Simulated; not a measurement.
**Do the potentials matter? V_N in AlN (P6_3mc)**

Question: how much does the pseudopotential files change the (+1/0) level of V_N in AlN (P6_3mc), and what does each choice cost? Model: a cell of 128 host atoms with 1 N taken out.

Calculated with an electronic-structure code; plane-wave DFT; relaxations with PBEsol, then single points with PBEsol, on supercells at fixed charge in a uniform background.

**1. The structure**

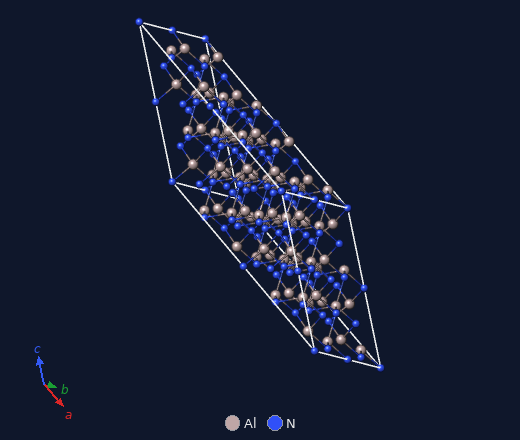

The starting structure, seen slightly off an axis (aluminium light grey, nitrogen blue). Bonds to atoms that aren't drawn are left out. Some periodic images of atoms are drawn too.

The cell holds 127 atoms: 64 Al and 63 N. Cell: a = 14.686 Å, b = 14.686 Å, c = 11.753 Å, α = 125.1°, β = 125.1°, γ = 94.5°. It derives from AlN (space group P6_3mc). Nearest the centre at fractional (0.554, 0.637, 0.750): Al117 at 1.89 Å, Al102 at 1.89 Å, Al55 at 1.89 Å, Al51 at 1.90 Å, N126 at 3.07 Å, N94 at 3.07 Å, N124 at 3.07 Å, N112 at 3.07 Å. The cell carries charge +1.

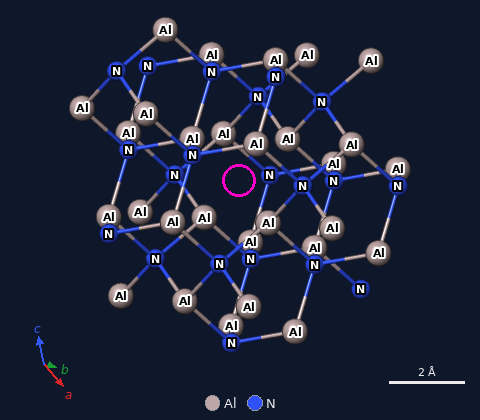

The atoms within 5 Å of the centre. A ring marks the centre wherever it is empty.

The host's dielectric constants go in as inputs: (4.49, 4.49, 4.72) for the electrons alone, (8.15, 8.15, 9.65) with the ions, computed on the host (DFPT, PBEsol, on the r2SCAN cell), and a cell off the functional's own equilibrium shifts the ionic part.

The cell's shortest repeat is 11.8 Å.

**2. Relaxing both charge states, PBEsol**

The study needs fixed structures, so each charge is relaxed once, at one point at (¼, ¼, ¼), from small random displacements that break the symmetry of the site.

qp1.relax/input.yaml reads:

```yaml
crystal:
  lattice:
    - [-4.670411, 2.69646299, 4.98367666]
    - [4.670411, -2.69646299, 4.98367666]
    - [1.55680363, 2.69646305, -4.98367666]
  atoms:
    - { symbol: Al, position: [0.416184, 0.08285, 0.0] }
    - { symbol: Al, position: [0.416184, 0.58285, 0.5] }
    - { symbol: Al, position: [0.916184, 0.08285, 0.5] }
    - { symbol: Al, position: [0.916184, 0.58285, 0.0] }
    - { symbol: Al, position: [0.33285, 0.166184, 0.5] }
    - { symbol: Al, position: [0.33285, 0.666184, 0.0] }
    - { symbol: Al, position: [0.83285, 0.166184, 0.0] }
    - { symbol: Al, position: [0.83285, 0.666184, 0.5] }
    - { symbol: "N", position: [0.10715, 0.273816, 0.5] }
    - { symbol: "N", position: [0.10715, 0.773816, 0.0] }
    - { symbol: "N", position: [0.60715, 0.273816, 0.0] }
    - { symbol: "N", position: [0.60715, 0.773816, 0.5] }
    - { symbol: "N", position: [0.023816, 0.35715, 0.0] }
    - { symbol: "N", position: [0.023816, 0.85715, 0.5] }
    - { symbol: "N", position: [0.523816, 0.35715, 0.5] }
    - { symbol: "N", position: [0.523816, 0.85715, 0.0] }
  supercell: [2, 2, 2]
  defects: [{ vacancy: 120 }]
total_charge: 1
basis:
  ecutwfc: 420
  xc_grid: 2
hamiltonian:
  xc: pbesol
  pseudopotentials: { kind: paw, paw: { folder: soft_1 }, xc_functional: pbe }
kpoints:
  mp_grid: { grid: [1, 1, 1], shift: [0.25, 0.25, 0.25] }
scf:
  occupations: { method: fixed }
  max_iter: 80
output:
  forces: true
  charged_corrections:
    epsilon: [4.49, 4.49, 4.72]
    static_epsilon: [8.15, 8.15, 9.65]
    defect_position: [0.553575, 0.636908, 0.75]
relax:
  f_tol: 0.015
  max_steps: 60
  random_displacement: { amplitude: 0.04, seed: 9029 }
checkpoint:
  write: "../qp1.relax.run"
  compress: false
  write_wavefunctions: true
  write_every: 100000
```

Run with:

```
dft run input.yaml --threads 8 --pin off --max-ram 18841MiB --backend cpu --events-out ev --progress --plain --runs-dir out
```

Numbers of over 12 decimals in the logs are rounded to 6 here.

What it wrote:

```text
[... repeated set-up lines and file paths are left out, and long positions are rounded to six places ...]
Engine: dft, aarch64-unknown-linux-gnu
Pseudopotentials: kind: paw
Pseudopotential: Al, paw, valence charge 3, recommended cutoff 420 eV (normal), soft_1/Al.paw
Pseudopotential: N, paw, valence charge 5, recommended cutoff 420 eV (normal), soft_1/N.paw
Functional definition: PBEsol
  exchange = pbesol_x
  correlation = pbesol_c
Crystal: 127 atoms, lattice volume = 1338.931 Å³
Basis set: ecut = 420 eV, 26161 PW (Γ), exchange–correlation on 200×200×160 points (8 copies of the dense FFT grid, shifted against one another)
Bands: 380, of which v1, the nominal top of the filled ones, is band 253 counted from 1 (252 counted from 0)
Symmetry: 1 space group operations
k-points: 1
Non-local potential: Al, projectors of the file, l = 0: 2, l = 1: 2, l = 2: 1
Non-local potential: N, projectors of the file, l = 0: 2, l = 1: 2, l = 2: 1
PAW form: soft (Blöchl's): semilocal exchange-correlation on the pseudo side does not see the compensation charge
PAW frozen core: Al, regenerated for the run's functional, and the local potential with it (the file was generated under x = pbe(κ = 0.804, μ = 0.219515), c = pbe(β = 0.066725))
PAW frozen core: N, regenerated for the run's functional, and the local potential with it (the file was generated under x = pbe(κ = 0.804, μ = 0.219515), c = pbe(β = 0.066725))
PAW one-centre angular grid: Al, 110 points (default); XC on 64 Gauss nodes
PAW one-centre angular grid: N, 110 points (default); XC on 64 Gauss nodes
Initial density: superposition of atomic densities (chi_scale 0.1, normalization cell, long waves kept (reshape's long-wave potential 0.18 eV rms))
Initial wavefunctions: pseudopotential atomic-orbital guess
Functional: x = pbesol(κ = 0.804, μ = 0.123457), c = pbesol(β = 0.046)
SCF iter   1: F=—  HF=-57694.458598 eV  |F-HF|=—  |Δ(HF+E_count)|=         —  Δρ=1.32e-1  dr2=2.88e2  ethr=3.10e-3  ⟨swp⟩=5.0  Hψ=1185  notcnv=0  defer=123
preconditioner: auto → Resta (q_TF=auto, 2.320 Å⁻¹)  ε∞=3.6  [insulator: Δε(μ)=3.864 eV  Ē_g=14.129 eV  n_scr=288 (ndim 8)  ℏωp=22.8 eV  f_vac=0.000  ε∞_Penn≈3.6]
SCF iter   2: F=—  HF=-57610.182689 eV  |F-HF|=—  |Δ(HF+E_count)|=    8.43e1  Δρ=4.50e-2  dr2=1.52e1  ethr=3.10e-3  ⟨swp⟩=3.0  Hψ=654  notcnv=0  defer=124
SCF iter   3: F=—  HF=-57606.606341 eV  |F-HF|=—  |Δ(HF+E_count)|=    3.58e0  Δρ=2.31e-2  dr2=4.27e0  ethr=3.00e-3  ⟨swp⟩=1.0  Hψ=388  notcnv=0  defer=122
SCF iter   4: F=—  HF=-57605.691621 eV  |F-HF|=—  |Δ(HF+E_count)|=   9.15e-1  Δρ=1.95e-3  dr2=4.37e-2  ethr=8.43e-4  ⟨swp⟩=2.0  Hψ=264  notcnv=0  defer=125
SCF iter   5: F=—  HF=-57605.703257 eV  |F-HF|=—  |Δ(HF+E_count)|=   1.16e-2  Δρ=1.20e-3  dr2=1.80e-2  ethr=8.64e-6  ⟨swp⟩=2.0  Hψ=517  notcnv=0  defer=125
SCF iter   6: F=—  HF=-57605.701008 eV  |F-HF|=—  |Δ(HF+E_count)|=   2.25e-3  Δρ=2.37e-4  dr2=7.71e-4  ethr=3.56e-6  ⟨swp⟩=2.0  Hψ=506  notcnv=0  defer=125
SCF iter   7: F=—  HF=-57605.701368 eV  |F-HF|=—  |Δ(HF+E_count)|=   3.60e-4  Δρ=8.16e-5  dr2=8.95e-5  ethr=1.52e-7  ⟨swp⟩=3.0  Hψ=567  notcnv=0  defer=124
SCF iter   8: F=—  HF=-57605.701357 eV  |F-HF|=—  |Δ(HF+E_count)|=   1.12e-5  Δρ=3.67e-5  dr2=1.77e-5  ethr=1.77e-8  ⟨swp⟩=2.0  Hψ=515  notcnv=0  defer=124
SCF iter   9: F=-57605.701353 eV  HF=-57605.701354 eV  |F-HF|=5.31e-7  |Δ(HF+E_count)|=   3.41e-6  Δρ=8.62e-6  dr2=9.15e-7  ethr=1.11e-9  ⟨swp⟩=3.0  Hψ=890  notcnv=0
SCF 1 converged in 9 iterations: F = -57605.701353 eV  dr2 = 9.15e-7
[...]
relax step   1: F+E_penalty+E_count = -57605.70135338 eV  Δ(F+E_penalty+E_count) = +0.000e0 eV  max|allowed force component| = 1.606e0 eV/Å  Δτ_max = 0.0000 Å  (9 SCF iters, dr2 threshold 5.63e-6 eV, accepted)
[...]
relax step   2: F+E_penalty+E_count = -57607.21843089 eV  Δ(F+E_penalty+E_count) = -1.517e0 eV  max|allowed force component| = 8.950e-1 eV/Å  Δτ_max = 0.1055 Å  (6 SCF iters, dr2 threshold 1.00e-4 eV, accepted)
[...]
relax step   4: F+E_penalty+E_count = -57607.93938944 eV  Δ(F+E_penalty+E_count) = -1.153e-3 eV  max|allowed force component| = 2.607e-2 eV/Å  Δτ_max = 0.0053 Å  (6 SCF iters, accepted)
[...]
relax step   5: F+E_penalty+E_count = -57607.93947069 eV  Δ(F+E_penalty+E_count) = -8.125e-5 eV  max|allowed force component| = 1.150e-2 eV/Å  Δτ_max = 0.0031 Å  (5 SCF iters, accepted)
NSCF: frozen V_eff on 1 k-points
[...]
SCF converged after 5 iterations
Free energy (F): -57607.939471 eV
Harris-Foulkes:  -57607.939471 eV  (|F-HF|=1.14e-8)
Internal energy: -57607.939471 eV  (E = F + TS)
E sigma→0 (E₀):  -57607.939471 eV
Fermi energy:    7.276606 eV
--- Per-component energies (eV) ---
  E_band       = 876.233110
  E_kinetic    = 9830.311528
  E_local      = -13474.321201  (includes V_loc(G=0)·N_el)
  E_nonlocal   = 2833.243425
  E_hartree    = 4966.084808
  E_xc         = -6199.361022
  E_vxc        = -6724.107544  (∫ρ·V_xc dr)
  E_paw        = -37018.016096  (= ΣΔE_a)
  E_vpaw       = -1521.117509  (= ΣTr[D̂ρ^β])
  E_aug_tail   = 0.052811  (compensation charges beyond the density's cutoff)
  E_ewald      = -18548.928847
  E_core_change = 2.995125  (= ΣΔE_core)
  E_smearing   = -0.000000  (= −TS)
  E_closure    = 0.000000  (closes the sum)
  E_deformation_potential = 17.062513  (in the stress; not in F)
  Σ components = -57607.939471   (vs F -57607.939471, Δ=0.00e0)
--- Forces (eV/Å), atoms counted from 1 ---
  atom   1  Al     0.00493974     0.00090997     0.00140229
  atom   2  Al     0.00326479     0.00282231     0.00502018
  [... 29 atoms left out ...]
  atom  32  N     -0.00074958    -0.00384580    -0.00774033
  [... 18 atoms left out ...]
  atom  51  Al    -0.00046343    -0.00088918     0.00620475
  [... 3 atoms left out ...]
  atom  55  Al    -0.00085031     0.00726694     0.00514138
  [... 38 atoms left out ...]
  atom  94  N     -0.00544279     0.00431230    -0.00836090
  [... 7 atoms left out ...]
  atom 102  Al    -0.01129977    -0.00495318     0.00518825
  [... 6 atoms left out ...]
  atom 109  N      0.00401076     0.00174245    -0.00636454
  [... 2 atoms left out ...]
  atom 112  N      0.00353624     0.00264976     0.00329929
  [... 4 atoms left out ...]
  atom 117  Al     0.00641529    -0.00460965     0.00470142
  [... 6 atoms left out ...]
  atom 124  N      0.00017755    -0.00289503     0.00414706
  [... 1 atom left out ...]
  atom 126  N     -0.00468845     0.00261950     0.00457107
  [... 1 atom left out ...]
  max |Σ_I F_I| component: 1.50e-5 eV/Å
--- Charged-cell corrections in eV (Makov–Payne, q = +1.000 e, ε = [8.150, 8.150, 9.650]) ---
  F (periodic)     = -57607.939471  (uncorrected; the corrections below are reported, never added to it)
  E_corr1          = +0.217927  (monopole, q²α_M/2ε̄L, of the cell on which ε is isotropic)
  F Makov-Payne    = -57607.721544  (F + E_corr1; no measured alignment; for a localised charge, not one spread in a band: unchecked)
  no potential alignment in this run, which stands beside a crystal: run the host's input off dft write-host-input, and read the two finished runs by dft place-levels (neither reads a slab, a wire or a sheet, whose cell leaves a vacuum)
--- Band table (eV) ---
  k-point 0: bands = ["-7.9040", "-7.8780", "-7.5408", "-7.5061", [... 372 left out ...] "16.8771", "16.9251", "16.9543", "16.9739"]
--- Relaxed structure (5 steps of the walk, 5 accepted, 0 SCFs on fresh bases) ---
  F+E_penalty+E_count = -57607.93947069 eV   max|allowed force component| = 1.150e-2 eV/Å
  atoms:
    - { symbol: Al, position: [0.207931, 0.041009, -0.000568] }
    - { symbol: Al, position: [0.207419, 0.290070, 0.248455] }
    [... 29 atoms left out ...]
    - { symbol: N, position: [0.262594, 0.429117, 0.499812] }
    [... 18 atoms left out ...]
    - { symbol: Al, position: [0.453756, 0.537133, 0.749942] }
    [... 3 atoms left out ...]
    - { symbol: Al, position: [0.412976, 0.581564, 0.494300] }
    [... 38 atoms left out ...]
    - { symbol: N, position: [0.512774, 0.429354, 0.749938] }
    [... 7 atoms left out ...]
    - { symbol: Al, position: [0.668654, 0.837263, 0.005662] }
    [... 6 atoms left out ...]
    - { symbol: N, position: [0.512734, 0.679244, 7.873784141531774e-5] }
    [... 2 atoms left out ...]
    - { symbol: N, position: [0.760723, 0.926804, -0.001523] }
    [... 4 atoms left out ...]
    - { symbol: Al, position: [0.668610, 0.581269, 0.749942] }
    [... 6 atoms left out ...]
    - { symbol: N, position: [0.512200, 0.678271, 0.501430] }
    [... 1 atom left out ...]
    - { symbol: N, position: [0.760490, 0.678129, 0.749958] }
    [... 1 atom left out ...]
```

The job ended after 57 s (8 threads of Arm Neoverse V2, shared host; peak memory 3.1 GiB; 7.2 min of CPU time).

The steps of the relaxation:

| step | energy less that of the first step (eV) | largest force component (eV/Å) |
| --- | --- | --- |
| 1 | 0.0000 | 1.6064 |
| 2 | -1.5171 | 0.8950 |
| 3 | -2.2369 | 0.0472 |
| 4 | -2.2380 | 0.0261 |
| 5 | -2.2381 | 0.0115 |

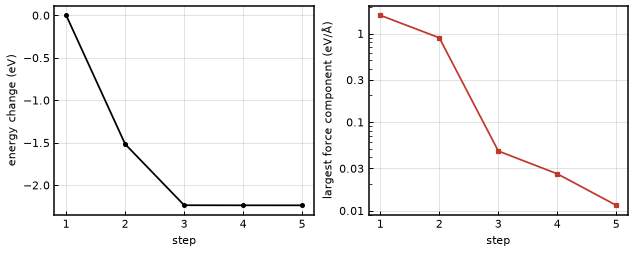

Energy and largest force along the relaxation.

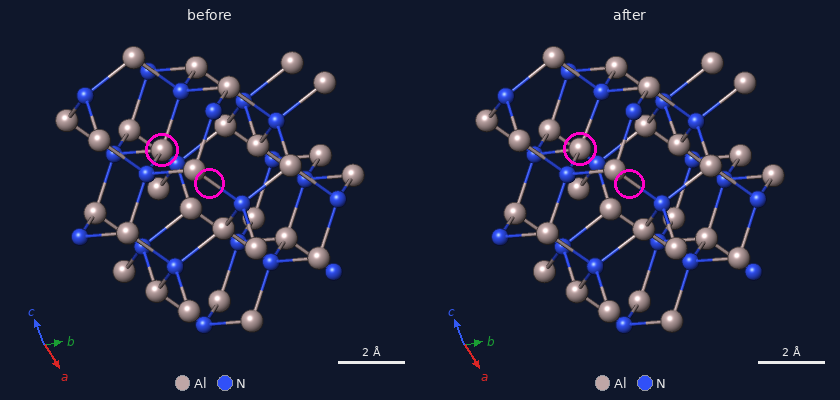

Before and after: the atoms that start within 5 Å of the centre. Al51, which moves most, is ringed if it is among them. A ring with no atom in it marks the empty centre.

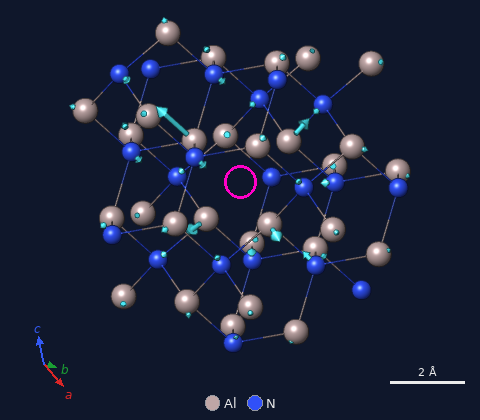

Displacements in the relaxation from the typed sites near the centre, exaggerated; the longest in the cell stands for 0.08 Å. A ring marks the centre wherever it is empty.

The atoms that moved most (Å, from the sites as typed, ahead of the random displacement):

| atom | dx | dy | dz | length |
| --- | --- | --- | --- | --- |
| Al51 | 0.001 | 0.000 | -0.085 | 0.085 |
| Al117 | -0.037 | 0.021 | 0.005 | 0.043 |
| Al102 | 0.036 | 0.020 | 0.008 | 0.042 |
| Al55 | 0.001 | -0.041 | 0.008 | 0.042 |
| N126 | 0.010 | -0.005 | -0.018 | 0.021 |
| N94 | 0.000 | 0.000 | 0.018 | 0.018 |
| N124 | -0.001 | 0.011 | -0.014 | 0.018 |
| N112 | -0.010 | -0.005 | -0.014 | 0.017 |

Neighbours of the ideal centre at the end:

| atom | distance (Å) |
| --- | --- |
| Al102 | 1.933 |
| Al55 | 1.933 |
| Al117 | 1.934 |
| Al51 | 1.989 |
| N126 | 3.052 |
| N112 | 3.054 |
| N124 | 3.055 |
| N94 | 3.059 |
| N109 | 3.061 |
| N32 | 3.061 |
| Al114 | 3.090 |
| N108 | 3.103 |
| N106 | 3.104 |
| N12 | 3.104 |
| N107 | 3.104 |
| N90 | 3.104 |

| charge | moment set (μB) | steps | largest displacement (Å) | time |
| --- | --- | --- | --- | --- |
| 0 | 1 | 15 | 0.11 | 5.7 min |
| +1 | 0 | 5 | 0.08 | 57 s |

The relaxation ends 18 meV an atom lower than the displaced start, with a largest force component of 0.011 eV/Å.

(Continued in part 2 of 2.)

[Logs are printed without paths, hosts, clocks, repeated set-up lines and the standing remarks that a program may print on its own settings, such as how far it seeks lower states.]

[Hosts, paths, dates, database ids (printed as entryN), source tags and the programs' standing remarks are cut or masked in the printed files.]

[Where a table of states has a column of steps, it counts the stored structures, which are thinned; the runs took as many ionic steps or more.]

[For some hosts the program warned that the k-mesh of the response run may be too coarse for force constants and the static dielectric constant; such warnings are not shown here.]
